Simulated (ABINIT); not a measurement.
# CaS (Oldhamite): Bethe-Salpeter spectra with ABINIT, part 2 of 3

Aim: the absorption spectrum of CaS (Oldhamite) with electron-hole interaction, and what each part of the kernel does.

ABINIT 10.8.3; PBE and many-body steps on it, plane waves. Known limits of the many-body steps: not at the basis limit; bindings not settled in the k mesh.

So far. Step 5 (Excitons): The lowest state lies at 4.629 eV, 0.431 eV under the direct gap. Step 6 (Triplet (no exchange term)): The lowest triplet lies at 4.613 eV; without spin-orbit coupling triplets are dark, so no spectrum is read.

The database entry behind the starting cell differs from later determinations by our own check (0.1 to 0.3 % short, probably kX units), so it need not match the best structure at ambient conditions.

### 7. Beyond Tamm-Dancoff

Level of this step: Bethe-Salpeter equation on PBE with a scissors shift, plane waves, norm-conserving pseudopotentials (ABINIT).

File run.abi:

```
acell 3*1.0 Angstrom
rprim 
  -0.000000000000 2.843000000000 2.843000000000
  2.843000000000 -0.000000000000 2.843000000000
  2.843000000000 2.843000000000 -0.000000000000
ntypat 2
znucl 20 16
natom 2
typat 1 2
xred 
  0.000000000000 0.000000000000 0.000000000000
  0.500000000000 0.500000000000 0.500000000000
pp_dirpath "pseudos"
pseudos "Ca.upf, S.upf"
ecut 28
ngkpt 6 6 6
nshiftk 1
shiftk 0 0 0
kptopt 1
chksymbreak 0
istwfk *1
occopt 1
irdwfk 1
optdriver 99
bs_calctype 1
mbpt_sciss 1.898 eV
bs_loband 7
nband 10
bs_exchange_term 1
bs_coulomb_term 11
bs_coupling 1
bs_algorithm 1
bs_freq_mesh 0 9 0.05 eV
zcut 0.15 eV
ecuteps 4
ecutwfn 14
inclvkb 2
irdscr 1
indata_prefix "in"
outdata_prefix "out"
tmpdata_prefix "tmp"
```

Launch:

```bash
$ OMP_NUM_THREADS=1 mpirun -n 4 abinit run.abi > log
```

Numbers of over 12 decimals in the logs are rounded to 6 here.

What it wrote:

```text
.Version 10.8.3 of ABINIT. v10.8.2 released Aug 2026.

 Symmetries : space group Fm -3 m (#225); Bravais cF (face-center cubic)
[... echo of the input left out ...]
== DATASET  1 ==================================================================
-   mpi_nproc: 4, omp_nthreads: 1 (-1 if OMP is not activated)

--- !DatasetInfo
iteration_state: {dtset: 1, }
dimensions: {natom: 2, nkpt: 16, mband: 10, nsppol: 1, nspinor: 1, nspden: 1, mpw: 786, }
cutoff_energies: {ecut:  14.0, pawecutdg:  -1.0, }
electrons: {nelect:   1.60000000E+01, charge:   0.00000000E+00, occopt:   1.00000000E+00, tsmear:   1.00000000E-02, }

 Exciton: Calculation of dielectric properties by solving the Bethe-Salpeter equation
 in frequency domain and reciprocal space on a transitions basis set.
 Based on a program developed by L. Reining, V. Olevano, F. Sottile,
 S. Albrecht, and G. Onida. Incorporated in ABINIT by M. Giantomassi.

.Using double precision arithmetic ; gwpc =  8

[... cell and pseudopotentials left out ...]
--------------------------------------------------------------------------------

 ==== K-mesh for the wavefunctions ====
 Number of points in the irreducible wedge :    16
[... list of points left out ...]
 Together with 48 symmetry operations and time-reversal symmetry
 yields   216 points in the full Brillouin Zone.

 ==== Q-mesh for the screening function ====
 Number of points in the irreducible wedge :    16
[... list of points left out ...]
 Together with 48 symmetry operations and time-reversal symmetry
 yields   216 points in the full Brillouin Zone.

 vcoul_init : cutoff-mode = AUXILIARY_FUNCTION
 q-points for optical limit:   1
     1)      0.000010    0.000020    0.000030
 setmesh: FFT mesh size selected  =    20x   20x   20
[...]
q = (  0.000000  0.000000  0.987337) [r.l.u.]
 q = (  0.000000  0.855059  0.855059) [r.l.u.]
 q = (  0.855059  0.000000  0.855059) [r.l.u.]
 q = (  0.855059  0.855059  0.000000) [r.l.u.]
 Number of electrons calculated from density =   15.9948; Expected =   16.0000
 average of density, n =  0.051573
 r_s =    1.6666
 omega_plasma =   21.9062 [eV]

. Writing resonant excitonic Hamiltonian on file out_BSR; file size=   0.01 [Gb].
. Writing coupling excitonic Hamiltonian on file out_BSC; file size=   0.01 [Gb].
. Direct diagonalization of the full excitonic Hamiltonian, Matrix size= 1728
. Using LAPACK sequential version to solve FHv = ev with H positive definite.
 First excitonic eigenvalue:    4.63 [eV].
 Last  excitonic eigenvalue:    9.36 [eV].

 GW  direct gap       5.06  0.00 [eV]
 EXC direct gap       4.63  0.00 [eV]
 EXC binding energy   0.43  0.00 [eV]

 Excitonic eigenvalues up to the GW energy gap [eV]
865 (  4.63  0.00)
866 (  4.63  0.00)
867 (  4.63  0.00)
[...]
881 (  4.89  0.00)
882 (  4.89  0.00)

 Macroscopic dielectric function:
 omega [eV] <KS_RPA_nlf>  <GW_RPA_nlf>  <BSE>
   0.0000   3.2893   0.0000   2.6485   0.0000   2.7649  -0.0000
   0.0500   3.2896   0.0016   2.6486   0.0005   2.7650   0.0007
   0.1000   3.2904   0.0032   2.6489   0.0011   2.7653   0.0014
[...]
0.4000   3.3062   0.0129   2.6543   0.0044   2.7726   0.0058
   0.4500   3.3108   0.0146   2.6559   0.0049   2.7747   0.0066

 Writing KS-RPA macroscopic dielectric function without local fields to file: out_RPA_NLF_MDF
 Writing GW-RPA macroscopic dielectric function without local fields to file: out_GW_NLF_MDF
 Writing EXC Macroscopic dielectric function to file: out_EXC_MDF

== END DATASET(S) ==============================================================
================================================================================

 -outvars: echo values of variables after computation  --------
           etotal      0.0000000000E+00
            nband          10
             nkpt          16
          spgroup         225
 [... the other variables as echoed above ...]

 Calculation completed.
```

The job ended after 43 s (4 MPI ranks of Arm Neoverse V1, shared host; peak memory 0.41 GiB; 2.9 min of CPU time).

This step gave:

* direct gap of the transition levels: 5.060 eV
* transitions in the window: 864
* lowest state: 4.63 eV
* binding of the lowest state below the direct gap: 0.4300 eV
* Coulomb term of one mesh cell: 0.4044 eV

The binding is 1.1 times the screened Coulomb term of one mesh cell (0.40 eV), so it is not shown settled.

The lowest state lies at 4.630 eV, 0.430 eV under the direct gap.

The ε₂ has structure finer than the step of the table below, so its rows give means over 0.5 eV, whole bins alone (the curve runs from 0 to 9 eV). Peaks (eV: height): BSE 4.85: 4.05, 5.45: 5.96, 5.85: 5.18, 6.55: 4.64, 7.00: 4.08, 7.75: 5.38, 8.40: 3.78; no electron-hole interaction 5.30: 2.84, 5.90: 5.39, 6.30: 5.74, 7.00: 5.37, 7.45: 5.15, 8.15: 6.21, 8.80: 4.54; Kohn-Sham, no shift 3.40: 2.84, 4.00: 5.38, 4.40: 5.74, 5.10: 5.37, 5.55: 5.14, 6.25: 6.20, 6.90: 4.52.

Mean over the three Cartesian directions of q; broadening 0.15 eV; transition window only. Limits: finite bands, cutoff and mesh; exciton not shown settled in the k mesh. The ε₂ by photon energy; means over each step:

```
photon energy (eV)      BSE  no electron-hole interaction  Kohn-Sham, no shift
               0.5  0.00737                       0.00551               0.0164
               1.0   0.0155                        0.0114               0.0359
               1.5   0.0253                        0.0183               0.0638
               2.0   0.0383                        0.0269                0.114
               2.5   0.0574                        0.0384                0.246
               3.0   0.0894                        0.0554                 1.21
               3.5    0.155                        0.0834                 2.27
               4.0    0.360                         0.140                 4.23
               4.5     2.09                         0.316                 4.50
               5.0     3.20                          1.62                 4.13
               5.5     4.97                          2.36                 4.27
               6.0     3.74                          4.63                 4.01
               6.5     3.51                          4.09                 4.43
               7.0     3.54                          4.30                 3.49
               7.5     4.19                          4.14                 1.87
               8.0     3.58                          4.64                0.356
               8.5     2.83                          3.94                0.156
```

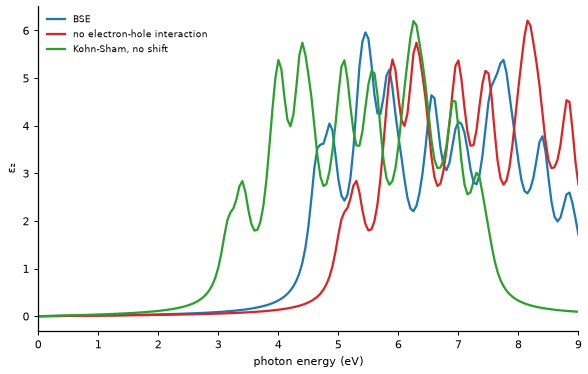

ε₂, plotted against photon energy.

### 8. RPA with local fields (no direct term)

Edit run.abi of step 7 so:

```diff
@@ -26,9 +26,9 @@
 mbpt_sciss 1.898 eV
-bs_loband 7
-nband 10
+bs_loband 6
+nband 11
 bs_exchange_term 1
-bs_coulomb_term 11
-bs_coupling 1
-bs_algorithm 1
-bs_freq_mesh 0 9 0.05 eV
+bs_coulomb_term 0
+bs_coupling 0
+bs_algorithm 2
+bs_freq_mesh 0 11 0.1 eV
 zcut 0.15 eV
@@ -38,2 +38,4 @@
 irdscr 1
+bs_haydock_niter 300
+bs_haydock_tol -0.02 0
 indata_prefix "in"
```

What it wrote:

```text
.Version 10.8.3 of ABINIT. v10.8.2 released Aug 2026.

 Symmetries : space group Fm -3 m (#225); Bravais cF (face-center cubic)
[... echo of the input left out ...]
== DATASET  1 ==================================================================
-   mpi_nproc: 4, omp_nthreads: 1 (-1 if OMP is not activated)

--- !DatasetInfo
iteration_state: {dtset: 1, }
dimensions: {natom: 2, nkpt: 16, mband: 11, nsppol: 1, nspinor: 1, nspden: 1, mpw: 786, }
cutoff_energies: {ecut:  14.0, pawecutdg:  -1.0, }
[...]
0.1000   3.9192   0.0037   3.1311   0.0013   3.0425   0.0012
   0.2000   3.9229   0.0074   3.1324   0.0026   3.0437   0.0023
[...]
0.8000   3.9985   0.0314   3.1589   0.0108   3.0672   0.0095
   0.9000   4.0209   0.0361   3.1665   0.0122   3.0739   0.0108

== END DATASET(S) ==============================================================
================================================================================

 -outvars: echo values of variables after computation  --------
           etotal      0.0000000000E+00
            nband          11
             nkpt          16
          spgroup         225
 [... the other variables as echoed above ...]

 Calculation completed.
```

Elapsed: 3.2 s, on 4 MPI ranks; peak memory 0.37 GiB; 13 s of CPU time.

This step gave:

```yaml
direct_gap_of_the_transition_levels: 5.060 eV
transitions_in_the_window: 1944
```

### 9. Dielectric constant by perturbation theory

ε∞ sets how strongly the crystal screens. Perturbation theory gives it with local fields and without a sum over empty bands.

This step: DFT, PBE, linear response to an electric field, plane waves, norm-conserving pseudopotentials.

File run.abi:

```
acell 3*1.0 Angstrom
rprim 
  -0.000000000000 2.843000000000 2.843000000000
  2.843000000000 -0.000000000000 2.843000000000
  2.843000000000 2.843000000000 -0.000000000000
ntypat 2
znucl 20 16
natom 2
typat 1 2
xred 
  0.000000000000 0.000000000000 0.000000000000
  0.500000000000 0.500000000000 0.500000000000
pp_dirpath "pseudos"
pseudos "Ca.upf, S.upf"
ecut 28
ngkpt 8 8 8
nshiftk 1
shiftk 0.5 0.5 0.5
chksymbreak 0
ndtset 3
nband 8
occopt 1
istwfk *1
nstep 60
tolwfr1 1e-18
iscf2 -3
rfelfd2 2
kptopt2 2
getwfk2 1
tolwfr2 1e-18
rfelfd3 3
kptopt3 2
getwfk3 1
getddk3 2
tolvrs3 1e-08
rfdir 1 1 1
nqpt2 1
nqpt3 1
qpt 0 0 0
prtwf3 0
prtden 0
optforces1 0
optstress1 0
kptopt1 1
indata_prefix "in"
outdata_prefix "out"
tmpdata_prefix "tmp"
```

What it wrote:

```text
.Version 10.8.3 of ABINIT. v10.8.2 released Aug 2026.

 DATASET    1 : space group Fm -3 m (#225); Bravais cF (face-center cubic)
[... echo of the input left out ...]
== DATASET  1 ==================================================================
-   mpi_nproc: 4, omp_nthreads: 1 (-1 if OMP is not activated)

--- !DatasetInfo
iteration_state: {dtset: 1, }
dimensions: {natom: 2, nkpt: 60, mband: 8, nsppol: 1, nspinor: 1, nspden: 1, mpw: 2210, }
cutoff_energies: {ecut:  28.0, pawecutdg:  -1.0, }
[...]
(from electric field response)
   if specified in the inputs, charge neutrality has been imposed
     j1       j2             matrix element
  dir pert dir pert     real part    imaginary part

[...]
2    2   3    4        -0.0000000000         0.0000000000
   3    2   3    4        -2.3636104728         0.0000000000

== END DATASET(S) ==============================================================
================================================================================

 -outvars: echo values of variables after computation  --------
          spgroup         225
 [... the other variables as echoed above ...]

 Calculation completed.
```

Wall time 4.6 min (4 MPI ranks); peak memory 0.55 GiB.

The field response gives a mean ε∞ of 5.02, which the model screening below takes as its input.

### 10. Model screening

This step: Bethe-Salpeter equation on PBE with a scissors shift, plane waves, norm-conserving pseudopotentials.

File run.abi:

```
acell 3*1.0 Angstrom
rprim 
  -0.000000000000 2.843000000000 2.843000000000
  2.843000000000 -0.000000000000 2.843000000000
  2.843000000000 2.843000000000 -0.000000000000
ntypat 2
znucl 20 16
natom 2
typat 1 2
xred 
  0.000000000000 0.000000000000 0.000000000000
  0.500000000000 0.500000000000 0.500000000000
pp_dirpath "pseudos"
pseudos "Ca.upf, S.upf"
ecut 28
ngkpt 6 6 6
nshiftk 1
shiftk 0 0 0
kptopt 1
chksymbreak 0
istwfk *1
occopt 1
irdwfk 1
optdriver 99
bs_calctype 1
mbpt_sciss 1.898 eV
bs_loband 6
nband 11
bs_exchange_term 1
bs_coulomb_term 21
bs_coupling 0
bs_algorithm 2
bs_freq_mesh 0 11 0.1 eV
zcut 0.15 eV
ecuteps 4
ecutwfn 14
inclvkb 2
mdf_epsinf 5.02
irdden 1
bs_haydock_niter 300
bs_haydock_tol -0.02 0
indata_prefix "in"
outdata_prefix "out"
tmpdata_prefix "tmp"
```

What it wrote:

```text
.Version 10.8.3 of ABINIT. v10.8.2 released Aug 2026.

 Symmetries : space group Fm -3 m (#225); Bravais cF (face-center cubic)
[... echo of the input left out ...]
== DATASET  1 ==================================================================
-   mpi_nproc: 4, omp_nthreads: 1 (-1 if OMP is not activated)

--- !DatasetInfo
iteration_state: {dtset: 1, }
dimensions: {natom: 2, nkpt: 16, mband: 11, nsppol: 1, nspinor: 1, nspden: 1, mpw: 786, }
cutoff_energies: {ecut:  14.0, pawecutdg:  -1.0, }
[...]
0.1000   3.9192   0.0037   3.1311   0.0013   3.3185   0.0017
   0.2000   3.9229   0.0074   3.1324   0.0026   3.3202   0.0034
[...]
0.8000   3.9985   0.0314   3.1589   0.0108   3.3552   0.0143
   0.9000   4.0209   0.0361   3.1665   0.0122   3.3653   0.0162

== END DATASET(S) ==============================================================
================================================================================

 -outvars: echo values of variables after computation  --------
           etotal      0.0000000000E+00
            nband          11
             nkpt          16
          spgroup         225
 [... the other variables as echoed above ...]

 Calculation completed.
```

Wall time 40 s (4 MPI ranks); peak memory 0.36 GiB.

Numbers from this step:

```yaml
direct_gap_of_the_transition_levels: 5.060 eV
transitions_in_the_window: 1944
coulomb_term_of_one_mesh_cell: 0.3790 eV
```

### 11. Empty states on the mesh, 6×6×6 mesh, 22 bands

This step: DFT, PBE, plane waves, norm-conserving pseudopotentials.

File run.abi:

```
acell 3*1.0 Angstrom
rprim 
  -0.000000000000 2.843000000000 2.843000000000
  2.843000000000 -0.000000000000 2.843000000000
  2.843000000000 2.843000000000 -0.000000000000
ntypat 2
znucl 20 16
natom 2
typat 1 2
xred 
  0.000000000000 0.000000000000 0.000000000000
  0.500000000000 0.500000000000 0.500000000000
pp_dirpath "pseudos"
pseudos "Ca.upf, S.upf"
ecut 28
ngkpt 6 6 6
nshiftk 1
shiftk 0.11 0.21 0.31
kptopt 3
chksymbreak 0
iscf -2
irdden 1
istwfk *1
nband 22
nbdbuf 4
tolwfr 1e-09
nstep 60
prtvol 0
indata_prefix "in"
outdata_prefix "out"
tmpdata_prefix "tmp"
```

What it wrote:

```text
.Version 10.8.3 of ABINIT. v10.8.2 released Aug 2026.

 Symmetries : space group Fm -3 m (#225); Bravais cF (face-center cubic)
[... echo of the input left out ...]
== DATASET  1 ==================================================================
-   mpi_nproc: 4, omp_nthreads: 1 (-1 if OMP is not activated)

--- !DatasetInfo
iteration_state: {dtset: 1, }
dimensions: {natom: 2, nkpt: 216, mband: 22, nsppol: 1, nspinor: 1, nspden: 1, mpw: 2213, }
cutoff_energies: {ecut:  28.0, pawecutdg:  -1.0, }
[...]
-1.28618   -0.58708   -0.58700   -0.58698   -0.26111    0.15097    0.15379    0.15410
   0.30721    0.30933    0.30958    0.31240    0.33053    0.33283    0.55581    0.63086
   0.63205    0.63520    0.72062    0.73678    0.77436    0.77672
 prteigrs : prtvol=0 or 1, do not print more k-points.

== END DATASET(S) ==============================================================
================================================================================

 -outvars: echo values of variables after computation  --------
            nband          22
             nkpt         216
          spgroup         225
 [... the other variables as echoed above ...]

 Calculation completed.
```

The job ended after 52 s (4 MPI ranks; peak memory 0.4 GiB; 3.4 min of CPU time).

This step gave:

- gap: 2.409 eV
- k of the valence top: 0.0183, 0.035, 0.0517
- k of the conduction bottom: 0.0183, -0.465, -0.4483
- least direct gap: 3.201 eV
- k points computed: 216
- lowest point of the top converged band, above the valence top: 11.77 eV

On this mesh the gap is 2.409 eV.

### 12. Shifted k mesh (6×6×6)

This step: Bethe-Salpeter equation on PBE with a scissors shift, plane waves, norm-conserving pseudopotentials.

Edit run.abi of step 11 so:

```diff
@@ -20,10 +20,23 @@
 chksymbreak 0
-iscf -2
+istwfk *1
+occopt 1
+irdwfk 1
+optdriver 99
+bs_calctype 1
+mbpt_sciss 1.898 eV
+bs_loband 6
+nband 14
+bs_exchange_term 1
+bs_coulomb_term 21
+bs_coupling 0
+bs_algorithm 2
+bs_freq_mesh 0 11 0.1 eV
+zcut 0.15 eV
+ecuteps 3
+ecutwfn 14
+inclvkb 2
+mdf_epsinf 5.02
 irdden 1
-istwfk *1
-nband 22
-nbdbuf 4
-tolwfr 1e-09
-nstep 60
-prtvol 0
+bs_haydock_niter 300
+bs_haydock_tol -0.02 0
 indata_prefix "in"
```

What it wrote:

```text
.Version 10.8.3 of ABINIT. v10.8.2 released Aug 2026.

 Symmetries : space group Fm -3 m (#225); Bravais cF (face-center cubic)
[... echo of the input left out ...]
== DATASET  1 ==================================================================
-   mpi_nproc: 4, omp_nthreads: 1 (-1 if OMP is not activated)

--- !DatasetInfo
iteration_state: {dtset: 1, }
dimensions: {natom: 2, nkpt: 216, mband: 14, nsppol: 1, nspinor: 1, nspden: 1, mpw: 789, }
cutoff_energies: {ecut:  14.0, pawecutdg:  -1.0, }
[...]
0.1000   4.8552   0.0041   3.8822   0.0016   4.2575   0.0023
   0.2000   4.8593   0.0083   3.8837   0.0031   4.2598   0.0046
[...]
0.8000   4.9441   0.0351   3.9151   0.0127   4.3061   0.0189
   0.9000   4.9690   0.0402   3.9241   0.0144   4.3196   0.0215

== END DATASET(S) ==============================================================
================================================================================

 -outvars: echo values of variables after computation  --------
           etotal      0.0000000000E+00
            nband          14
             nkpt         216
          spgroup         225
 [... the other variables as echoed above ...]

 Calculation completed.
```

It took 2.5 min on 4 MPI ranks; peak memory 1.4 GiB; 9.8 min of CPU time.

Numbers from this step:

| Property | Result |
| --- | --- |
| direct gap of the transition levels | 5.098 eV |
| transitions in the window | 3888 |
| Coulomb term of one mesh cell | 0.3790 eV |

Mean over the three Cartesian directions of q; broadening 0.15 eV; transition window only. Limits: finite bands, cutoff and mesh; exciton not shown settled in the k mesh. ε₂ against photon energy; read off at these points:

```
photon energy (eV)     BSE  no electron-hole interaction  Kohn-Sham, no shift
               0.0       0                             0                    0
               1.0  0.0241                        0.0161               0.0454
               2.0  0.0578                        0.0371                0.131
               3.0   0.126                        0.0725                0.765
               4.0   0.393                         0.161                 4.39
               5.0    4.75                          1.19                 5.52
               5.8    7.19                          3.91                 6.85
               6.0    6.00                          4.73                 8.09
               6.7    8.54                          5.27                 6.80
               7.0    7.13                          5.95                 6.52
               7.4    8.15                          6.19                 6.09
               8.0    5.98                          8.44                 6.36
               9.0    4.21                          6.60                 2.95
              10.0    2.66                          5.79                0.873
```

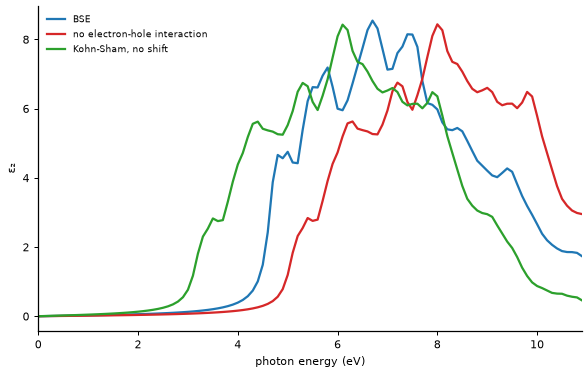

ε₂ against photon energy.

[end of part 2 of 3]

[Paths, hosts, dates, memory and timing lines, banners, echoed tables and standing remarks are left out of the program output.]

[Logs are printed without paths, hosts, clocks, repeated set-up lines and the standing remarks that a program may print on its own settings, such as how far it seeks lower states.]

[Runs of the session that timed out or met a known fault of the program may be left out.]

[Hosts, paths, dates, database ids (printed as entryN), source tags and the programs' standing remarks are cut or masked in the printed files.]

[G0W0 gaps are taken among the corrected bands and points alone; a level outside them can change the order at an edge.]

[Where the unnamed code stands beside ABINIT at settings called matched, ABINIT's density can come from a denser mesh and the files from another edition; pairs whose starting gaps differed by over 0.03 eV were left out, so agreement reads better than it is.]
